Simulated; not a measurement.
Single-point calculation of C₂H₄ClN

System: C₂H₄ClN, SMILES N=CCCl.
Method: RKS BLYP-D4/def2-TZVPP.

The geometry comes from this level: PBE0-D4/def2-TZVP.

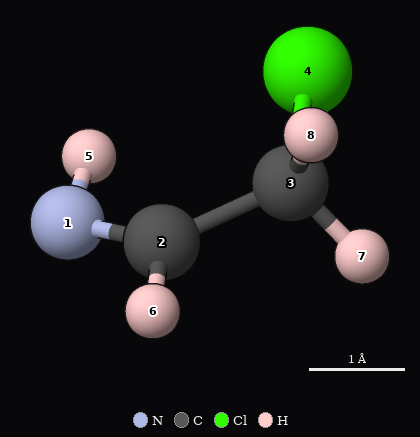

**Figure 1.** The structure (ball-and-stick view, seen at a tilt; atoms are numbered from 1 in the order of the input). Bond lengths as drawn: C–C 1.50 Å, C–Cl 1.77 Å, C–H 1.09 to 1.10 Å, C–N 1.26 Å and H–N 1.02 Å.

Input:
```yaml
crystal:
  periodic: [false, false, false]
  atoms:
    - {symbol: N, position_ang: [-0.661438, 1.516557, -0.216376]}
    - {symbol: C, position_ang: [0.076246, 0.694530, 0.382176]}
    - {symbol: C, position_ang: [0.320548, -0.753060, 0.069083]}
    - {symbol: Cl, position_ang: [-0.573693, -1.333725, -1.342706]}
    - {symbol: H, position_ang: [-1.123017, 1.065097, -1.011072]}
    - {symbol: H, position_ang: [0.636477, 1.039435, 1.258380]}
    - {symbol: H, position_ang: [0.033010, -1.369618, 0.923447]}
    - {symbol: H, position_ang: [1.383965, -0.916218, -0.118733]}
basis:
  gaussian: {orbitals: def2-TZVPP}
hamiltonian: {xc: {name: BLYP}, dispersion: d4}
output: {orbitals: {seedname: orbitals}}
```

Launched with:
```bash
dft run in.yaml --threads 2 --pin off --events-out ev --progress --plain --max-ram 4352MiB
```

What the program printed:
```
Functional definition: BLYP
  name "BLYP"
  cite "Becke, Phys. Rev. A 38, 3098 (1988) doi:10.1103/PhysRevA.38.3098"
  cite "Lee, Yang & Parr, Phys. Rev. B 37, 785 (1988) doi:10.1103/PhysRevB.37.785"
  parameter beta = 0.0042
  parameter a = 0.04918
  parameter b = 0.132
  parameter c = 0.2533
  parameter d = 0.349
  exchange = b88_x(beta = beta)
  correlation = lyp_c(a = a, b = b, c = c, d = d)
1045 factors; their error is unknown
mean field evaluation 1: about -16140.2730 eV, gradient 7.2e1 eV
mean field evaluation 2: about -16111.0854 eV, gradient 1.2e2 eV
mean field evaluation 4: about -16150.5027 eV, gradient 2.3e1 eV
mean field evaluation 8: about -16151.6345 eV, gradient 3.0e-1 eV
mean field evaluation 16: about -16151.6052 eV, gradient 5.6e-4 eV
mean field -16151.60522036 eV, -593.5605438970 hartree, gradient 5.0e-5 eV, S^2 0.000000; 0 other end points of the search recorded, 0 dependent functions left out
reference -16151.60553749 eV, -593.5605555514 hartree; 20, 20 occupied and 171, 171 virtual orbitals, 1045 factors
Total energy: -16151.93973762 eV, -593.5728371796 hartree
```

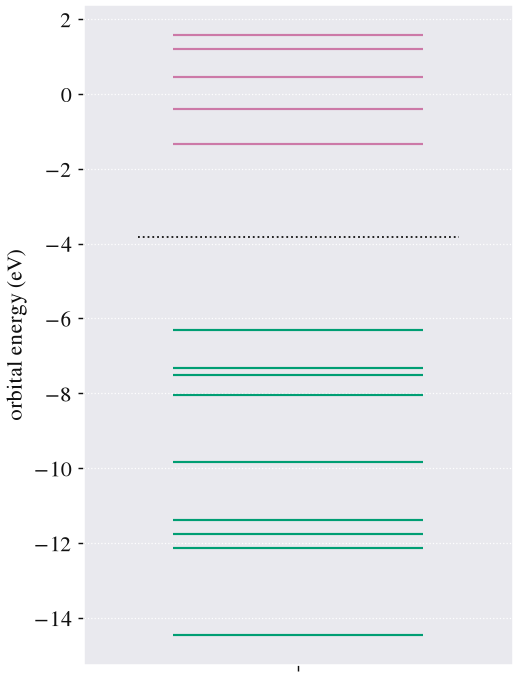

**Figure 2.** Orbital energies near the frontier; the dotted line parts filled from empty levels, and levels within 0.02 eV of each other stand side by side. Highest filled −6.31 eV, lowest empty −1.35 eV, 4.96 eV apart.

Summary:

| quantity | value |
| --- | --- |
| outcome | converged |
| total energy | −16151.9397 eV |
| mean-field energy | −16151.6055 eV |
| dispersion energy | −0.3342 eV |
| SCF solution under orbital rotations | stable |
| HOMO | −6.31 eV |
| LUMO | −1.35 eV |
| hardware | 2 threads of Arm Neoverse V1, 23 GiB of memory available, shared host |
| wall time | 1.9 s (CPU time 3.7 s) |
| peak memory | 0.2 GiB |
